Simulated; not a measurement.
**Run report: InAs, single-point calculation (part 1 of 2)**

InAs (16 atoms in the cell), computed with DFT, PBEsol, plane waves, PAW, spin-polarised.

The structure derives from an entry of the Crystallography Open Database. Figures and captions count atoms from 1; the log counts them from 0 in places.

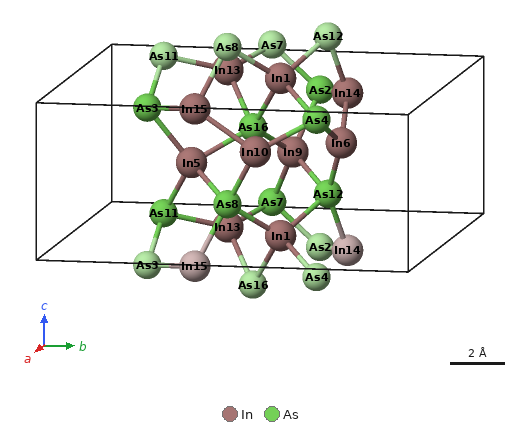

Figure 1. The structure (ball-and-stick view of the cell of the calculation, with the vacuum cut short, seen slightly off an axis; neighbours outside the cell are drawn fainter; atoms are numbered from 1 in the order of the input). An atom can appear more than once, as a periodic image.

Input file:
```yaml
crystal:
  lattice:
    - [16.6, 0.0, 0.0]
    - [0.0, 16.9, 0.0]
    - [0.0, 0.0, 5.9714660598]
  atoms:
    - { symbol: In, position: [0.5594813056, 0.558437966, 0.0385438025], spin: 0.3 }
    - { symbol: As, position: [0.2584147472, 0.5876489886, 0.8386889542], spin: 0.3 }
    - { symbol: As, position: [0.5892732751, 0.262735461, 0.838704383], spin: 0.3 }
    - { symbol: As, position: [0.6631325733, 0.6602608282, 0.8296815579], spin: 0.3 }
    - { symbol: In, position: [0.5456252974, 0.3541604939, 0.4791027216], spin: 0.3 }
    - { symbol: In, position: [0.5286931455, 0.6897648934, 0.6268093976], spin: 0.3 }
    - { symbol: As, position: [0.2743955975, 0.4826911729, 0.1228722203], spin: 0.3 }
    - { symbol: As, position: [0.6474704424, 0.4556099827, 0.2672500171], spin: 0.3 }
    - { symbol: In, position: [0.3514946888, 0.5447856819, 0.4790725483], spin: 0.3 }
    - { symbol: In, position: [0.6932543468, 0.5282039187, 0.6268768624], spin: 0.3 }
    - { symbol: As, position: [0.4824223205, 0.2784140514, 0.1229078307], spin: 0.3 }
    - { symbol: As, position: [0.4547572266, 0.6448433544, 0.2672016739], spin: 0.3 }
    - { symbol: In, position: [0.4071640303, 0.408799617, 0.0145517714], spin: 0.3 }
    - { symbol: In, position: [0.3862804443, 0.6754929431, -0.1191501121], spin: 0.3 }
    - { symbol: In, position: [0.6786980472, 0.3883290204, -0.1190591335], spin: 0.3 }
    - { symbol: As, position: [0.4794425115, 0.4798216263, 0.6859455048], spin: 0.3 }
basis:
  ecutwfc: 420
kpoints:
  mp_grid: { grid: [1, 1, 9] }
hamiltonian:
  xc: pbesol
scf:
  occupations: { method: gaussian, width: 0.05 }
  lower_state_search: "off"
output:
  forces: true
  eigenvalues: true
  stress: true
magnetization:
  spin_polarized: true
```

Command:
```bash
dft run input.yaml --threads 4 --pin off --max-ram 11264MiB --backend cpu --events-out ev --progress --plain --runs-dir out
```

What the program printed:
```
Engine: dft, x86_64-unknown-linux-gnu
Pseudopotentials: kind: paw
Pseudopotential: In, paw, valence charge 13, recommended cutoff 420 eV (normal), In.paw
Pseudopotential: As, paw, valence charge 15, recommended cutoff 420 eV (normal), As.paw
Functional definition: PBEsol
  exchange = pbesol_x
  correlation = pbesol_c
Crystal: 16 atoms, lattice volume = 1675.235 Å³
Basis set: ecut = 420 eV, 32653 PW (Γ), exchange–correlation on 240×240×80 points (8 copies of the dense FFT grid, shifted against one another)
Bands: 138, of which v1, the nominal top of the filled ones, is band 112 counted from 1 (111 counted from 0)
Symmetry: 1 space group operations
Space group: P1 (ITA 1), of the structure as read, at distance tolerance 1.2e-4 Å
Magnetic group: BNS 1.1 (UNI 1), of the structure as read, at distance tolerance 1.2e-4 Å
k-points: 5 of 9 (time reversal used)
Non-local potential: In, projectors of the file, l = 0: 2, l = 1: 2, l = 2: 2, l = 3: 2
Non-local potential: As, projectors of the file, l = 0: 2, l = 1: 2, l = 2: 3, l = 3: 1
PAW form: soft (Blöchl's): semilocal exchange-correlation on the pseudo side does not see the compensation charge
PAW frozen core: In, regenerated for the run's functional, and the local potential with it (the file was generated under x = pbe(κ = 0.804, μ = 0.2195149727645171), c = pbe(β = 0.06672455060314922))
PAW frozen core: As, regenerated for the run's functional, and the local potential with it (the file was generated under x = pbe(κ = 0.804, μ = 0.2195149727645171), c = pbe(β = 0.06672455060314922))
PAW one-centre angular grid: In, 590 points (default); XC on 64 Gauss nodes
PAW one-centre angular grid: As, 590 points (default); XC on 64 Gauss nodes
Initial density: superposition of atomic densities (neutral atoms: chi_scale 0, normalization atom)
Starting moments: Σ|m| = 4.8 μB on 16 of 16 sites
Initial wavefunctions: pseudopotential atomic-orbital guess
Functional: x = pbesol(κ = 0.804, μ = 0.12345679012345678), c = pbesol(β = 0.046)
SCF iter   1: F=—  HF=-82706.557979 eV  |F-HF|=—  |Δ(HF+E_count)|=         —  Δρ=1.26e-2 (↑1.26e-2 ↓1.17e-2)  dr2=1.01e1  dr2_m=1.33e0  M=0.000 μB ∫|m|=0.124 μB  β_m=0.30  ethr=3.10e-3  ⟨swp⟩=7.3  Hψ=5780  notcnv=0  defer=14
preconditioner: auto → Resta (q_TF=auto, 1.951 Å⁻¹)  ε∞=1.7  [insulator: Δε(μ)=1.058 eV  Ē_g=13.091 eV  σ=0.050 eV  W_gap=1.00  n_scr=210 (ndim 8)  ℏωp=10.9 eV  f_vac=0.676  D(μ)=0.00/eV (n_scr^D=0)  ε∞_Penn≈1.7  vacuum switching on, ρ_ref=1.2e-2 e/Å³]
spin=Collinear: Resta preconditioning applied to the charge; magnetization (m = ρ↑ − ρ↓) channel mixes plain (no charge-response kernel on spin).
SCF iter   2: F=—  HF=-82704.281513 eV  |F-HF|=—  |Δ(HF+E_count)|=    2.28e0  Δρ=8.18e-3 (↑8.18e-3 ↓7.83e-3)  dr2=2.23e0  dr2_m=6.55e-1  M=0.000 μB ∫|m|=0.091 μB  β_m=0.30  ethr=3.10e-3  ⟨swp⟩=3.0  Hψ=1874  notcnv=0  defer=196
SCF iter   3: F=—  HF=-82703.842673 eV  |F-HF|=—  |Δ(HF+E_count)|=   4.39e-1  Δρ=5.36e-3 (↑5.05e-3 ↓5.36e-3)  dr2=4.32e-1  dr2_m=3.23e-1  M=0.000 μB ∫|m|=0.065 μB  β_m=0.30  ethr=9.96e-4  ⟨swp⟩=3.0  Hψ=1608  notcnv=0  defer=196
SCF iter   4: F=—  HF=-82703.823926 eV  |F-HF|=—  |Δ(HF+E_count)|=   1.87e-2  Δρ=3.73e-3 (↑3.35e-3 ↓3.73e-3)  dr2=1.62e-1  dr2_m=1.60e-1  M=0.000 μB ∫|m|=0.050 μB  β_m=0.30  ethr=1.93e-4  ⟨swp⟩=2.6  Hψ=1563  notcnv=0  defer=196
SCF iter   5: F=—  HF=-82703.822885 eV  |F-HF|=—  |Δ(HF+E_count)|=   1.04e-3  Δρ=2.41e-3 (↑2.21e-3 ↓2.41e-3)  dr2=1.61e-2  dr2_m=7.89e-2  M=0.000 μB ∫|m|=0.037 μB  β_m=0.30  ethr=7.24e-5  ⟨swp⟩=2.0  Hψ=1641  notcnv=0  defer=196
SCF iter   6: F=—  HF=-82703.830003 eV  |F-HF|=—  |Δ(HF+E_count)|=   7.12e-3  Δρ=1.64e-3 (↑1.58e-3 ↓1.64e-3)  dr2=2.67e-3  dr2_m=3.91e-2  M=0.000 μB ∫|m|=0.027 μB  β_m=0.30  ethr=7.20e-6  ⟨swp⟩=2.4  Hψ=1703  notcnv=0  defer=196
Mixer restart at iter 6: flushing history
spin-set hold released at iteration 6 (site moments contracting): the magnetisation degrees of freedom join the quasi-Newton model from the next iteration; the mixer history was flushed
SCF iter   7: F=—  HF=-82703.833534 eV  |F-HF|=—  |Δ(HF+E_count)|=   3.53e-3  Δρ=1.15e-3 (↑1.11e-3 ↓1.15e-3)  dr2=1.12e-3  dr2_m=1.93e-2  M=0.000 μB ∫|m|=0.020 μB  β_m=0.65  ethr=1.19e-6  ⟨swp⟩=2.3  Hψ=1865  notcnv=0  defer=196
SCF iter   8: F=—  HF=-82703.839640 eV  |F-HF|=—  |Δ(HF+E_count)|=   6.11e-3  Δρ=1.36e-4 (↑1.34e-4 ↓1.36e-4)  dr2=1.57e-2  dr2_m=4.22e-6  M=0.000 μB ∫|m|=0.003 μB  β_m=0.45  ethr=5.02e-7  ⟨swp⟩=2.0  Hψ=2297  notcnv=0  defer=196
SCF iter   9: F=—  HF=-82703.837558 eV  |F-HF|=—  |Δ(HF+E_count)|=   2.08e-3  Δρ=2.32e-5 (↑1.83e-5 ↓2.32e-5)  dr2=1.28e-4  dr2_m=9.94e-7  M=0.000 μB ∫|m|=0.003 μB  β_m=0.47  ethr=5.02e-7  ⟨swp⟩=2.0  Hψ=2228  notcnv=0  defer=196
SCF iter  10: F=—  HF=-82703.837548 eV  |F-HF|=—  |Δ(HF+E_count)|=   1.01e-5  Δρ=1.07e-5 (↑1.07e-5 ↓1.05e-5)  dr2=2.37e-5  dr2_m=4.12e-7  M=0.000 μB ∫|m|=0.002 μB  β_m=0.48  ethr=5.74e-8  ⟨swp⟩=2.0  Hψ=2304  notcnv=0  defer=196
SCF iter  11: F=—  HF=-82703.837443 eV  |F-HF|=—  |Δ(HF+E_count)|=   1.05e-4  Δρ=6.51e-6 (↑6.51e-6 ↓5.40e-6)  dr2=7.30e-6  dr2_m=1.79e-7  M=0.000 μB ∫|m|=0.001 μB  β_m=0.49  ethr=1.06e-8  ⟨swp⟩=2.0  Hψ=1549  notcnv=0  defer=196
SCF iter  12: F=—  HF=-82703.837444 eV  |F-HF|=—  |Δ(HF+E_count)|=   1.49e-6  Δρ=3.17e-6 (↑3.17e-6 ↓3.08e-6)  dr2=1.62e-6  dr2_m=5.12e-8  M=0.000 μB ∫|m|=0.001 μB  β_m=0.53  ethr=3.26e-9  ⟨swp⟩=2.0  Hψ=1380  notcnv=0  defer=196
SCF iter  13: F=—  HF=-82703.837445 eV  |F-HF|=—  |Δ(HF+E_count)|=   8.03e-7  Δρ=1.64e-6 (↑1.64e-6 ↓1.49e-6)  dr2=1.05e-6  dr2_m=8.13e-9  M=0.000 μB ∫|m|=0.000 μB  β_m=0.43  ethr=7.25e-10  ⟨swp⟩=2.0  Hψ=1462  notcnv=0  defer=196
iter 14 did not close the SCF: its close was put off for a magnetic moment that had not settled (scf_convergence_deferred on its scf_iter line)
SCF iter  14: F=-82703.837445 eV  HF=-82703.837445 eV  |F-HF|=1.27e-8  |Δ(HF+E_count)|=   2.52e-8  Δρ=7.03e-7 (↑7.03e-7 ↓4.83e-7)  dr2=3.80e-8  dr2_m=1.46e-9  M=0.000 μB ∫|m|=0.000 μB  β_m=0.43  ethr=4.46e-11  ⟨swp⟩=15.1  Hψ=6708  notcnv=0
iter 15 did not close the SCF: its close was put off for a magnetic moment that had not settled (scf_convergence_deferred on its scf_iter line)
SCF iter  15: F=-82703.837445 eV  HF=-82703.837445 eV  |F-HF|=4.28e-9  |Δ(HF+E_count)|=   2.93e-8  Δρ=2.39e-7 (↑2.39e-7 ↓2.09e-7)  dr2=2.29e-9  dr2_m=3.55e-10  M=0.000 μB ∫|m|=0.000 μB  β_m=0.57  ethr=1.69e-11  ⟨swp⟩=2.0  Hψ=3678  notcnv=0
SCF iter  16: F=-82703.837445 eV  HF=-82703.837445 eV  |F-HF|=2.91e-11  |Δ(HF+E_count)|=   4.95e-9  Δρ=7.46e-8 (↑7.46e-8 ↓6.67e-8)  dr2=2.78e-10  dr2_m=4.75e-11  M=0.000 μB ∫|m|=0.000 μB  ethr=1.02e-12  ⟨swp⟩=1.0  Hψ=3162  notcnv=0
WARN: the starting moments were not kept: the SCF closed with an absolute magnetisation of 3.0e-5 μB, where they sum to 4.8 μB in size (16 sites). That is at most 0.1 of that sum. Measured as dr2_m measures the in/out step, that magnetisation stands 8.7e-12 eV from none, at or under the dr2_threshold of 1.0e-7 eV: it is no larger than a step whose dr2_m would equal this threshold. The system may hold no moment; this SCF shows only that its start led to no more than that. To try another start: raise the starting moments (crystal.atoms[].spin, magnetization.per_species, magnetization.initial_magnetization, or on a non-collinear deck that types none of these the spinor_matrix: blocks that start its atoms; where the total moment is fixed, keep their sum and leave initial_magnetization as it is; typed ones take the place of any that the run laid by itself, positive ones on a crystal's lanthanoids without a Hubbard term where scf.initial_density.shell_occupations: [] is typed) or, if the notice of its spin-set hold's release reads "site moments contracting" or "site moments show no strong build", lengthen the hold (scf.mixing.spin_hold: { on: { confirm: 4 } }). Each may lead to a state that holds a moment. A second SCF, from the converged charge density, with the starting moments and any scf.initial_density.shell_occupations laid on it anew, would have followed, and was not run: the deck does not ask for one (magnetization.retry_lost_moments is false, the default). To let it run, set magnetization.retry_lost_moments: true and run the deck again, where that key's refused combinations let it; where memory then withholds it, that run's warning says so.
SCF 1 converged in 16 iterations: F = -82703.837445 eV  dr2 = 2.78e-10
  greatest PAW one-centre occupation: 0.999 electrons in one spin orbital (limit 2), on the As atom at site 2 (counted from 0), in its partial waves of l = 2
```

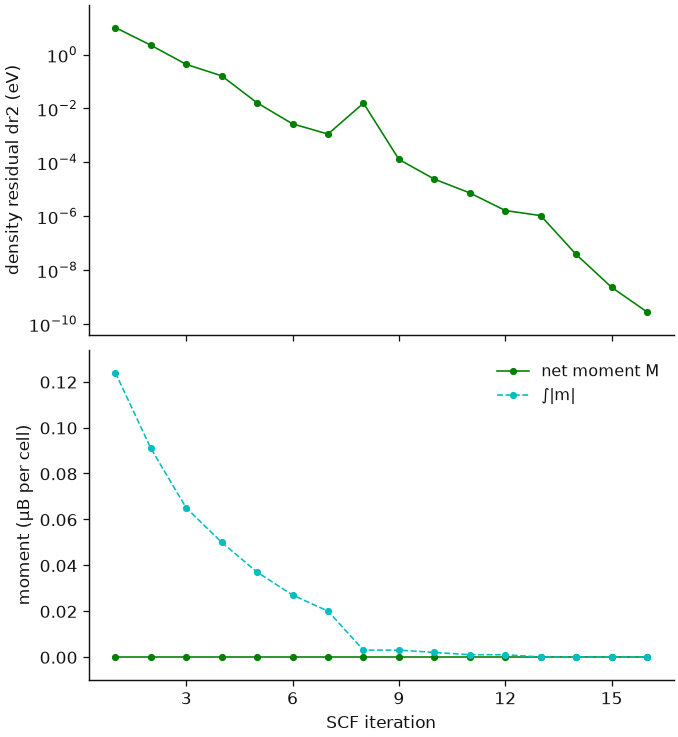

Figure 2. Convergence of the self-consistent field: density residual dr2 and magnetic moment against the SCF iteration. The residual comes down, with one marked jump up, by a factor of about 15, at step 8. The net moment stays at 0.0 μB per cell, and ∫|m| falls to zero.

```
SCF converged after 16 iterations
Magnetization: 0.0000 μB (112.0000 up, 112.0000 down)
Absolute magnetization: 0.0000 μB (∫|ρ↑−ρ↓|, with the PAW one-centre terms)
Spin contamination: 0.0000 ħ² per cell (⟨S²⟩ above its minimum at these occupations)
Per-site moments (μB) at R_I (Å): [(-3.977197791493549e-7, 1.092813764995777), (5.81568970631013e-7, 1.018505249112336), (5.775004150363763e-7, 1.0185073645314933), (1.2341835287074819e-6, 1.0674650464262612), (-3.9390344724322256e-7, 1.110122635958112), (-3.5864873965333597e-7, 1.0672486439990523), (7.105030193193811e-7, 1.018505249112336), (1.2991399216236312e-6, 1.0672917481393007), (-3.9515510041322943e-7, 1.1101167642938212), (-3.584653083974797e-7, 1.0672917481393007), (7.100924931388538e-7, 1.0185073645314933), (1.2962374679592706e-6, 1.0672486439990523), (-3.316955231207606e-7, 1.070172909762807), (-2.5973346128987836e-7, 1.073500403661588), (-2.606928808083941e-7, 1.0734788979789123), (1.029630536588579e-6, 1.070172909762807)]
Free energy (F): -82703.837445 eV
Harris-Foulkes:  -82703.837445 eV  (|F-HF|=2.91e-11)
Internal energy: -82703.837445 eV  (E = F + TS)
E sigma→0 (E₀):  -82703.837445 eV
Fermi energy:    -0.902031 eV
--- Per-component energies (eV) ---
  E_band       = -4528.563662
  E_kinetic    = 2761.249370
  E_local      = -114971.592106  (includes V_loc(G=0)·N_el)
  E_nonlocal   = -2404.395800
  E_hartree    = 56033.722926
  E_xc         = -2332.449137
  E_vxc        = -1425.154346  (∫ρ·V_xc dr)
  E_paw        = -47005.138057  (= ΣΔE_a)
  E_vpaw       = -556.117423  (= ΣTr[D̂ρ^β])
  E_aug_tail   = 0.000262  (compensation charges beyond the density's cutoff)
  E_ewald      = 25205.146447
  E_core_change = 9.618649  (= ΣΔE_core)
  E_smearing   = -0.000000  (= −TS)
  E_closure    = 0.000000  (closes the sum)
  Σ components = -82703.837445   (vs F -82703.837445, Δ=0.00e0)
```

Cost: the run behind this (16 atoms in its input) needed 57 s of wall time on 4 threads of Intel Xeon 6975P-C (Granite Rapids), with a peak memory of 5 GiB. The host was shared, so the time is rough. The program was a development build.
